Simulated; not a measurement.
# How the magnetic order of KRhF₆ melts

KRhF₆, trigonal, space group R3̄ (No. 148); a = 7.391 Å and c = 7.168 Å. Classical Heisenberg spins (512 of them), simulated by Monte Carlo with exchange couplings computed with LDA with a Hubbard term (U − J = 2.0 eV on Rh, a chosen value on which the result depends).

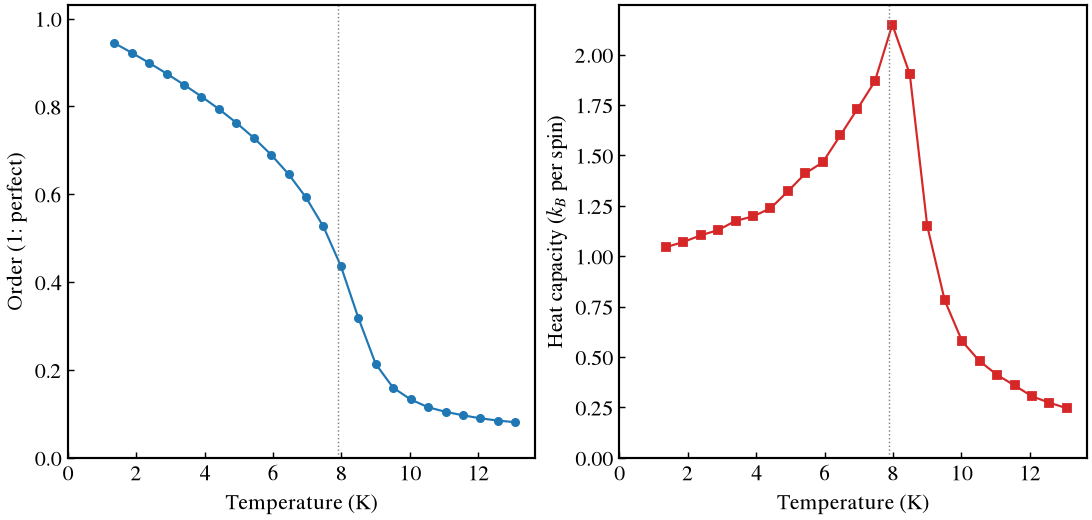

The heat capacity peaks near 7.9 K, where the ferromagnetic order breaks down; the grid of temperatures makes this uncertain by some 0.5 K. Mean-field theory with the same couplings puts the transition at 11.4 K, about 40 % higher, because it leaves out the fluctuations of neighbouring spins. Couplings and temperature belong to the order that was computed; the real material may order differently. Above the peak a little order remains because the simulated piece of crystal is finite, and the scatter of the points is statistical. Towards low temperature the heat capacity tends to one k_B per spin, not to zero: the spins are classical vectors.

Whether KRhF₆ takes this structure at room conditions isn't tested here.

Run time: 53 s on 4 threads of Intel Xeon Platinum 8488C (Sapphire Rapids), shared host (SCF, exchange couplings and bands, from a saved state, LDA+U, spin-polarised, KRhF6, 8 atoms, k-mesh 6×6×6, cutoff 420 eV). The earlier runs whose files it reads are not counted.
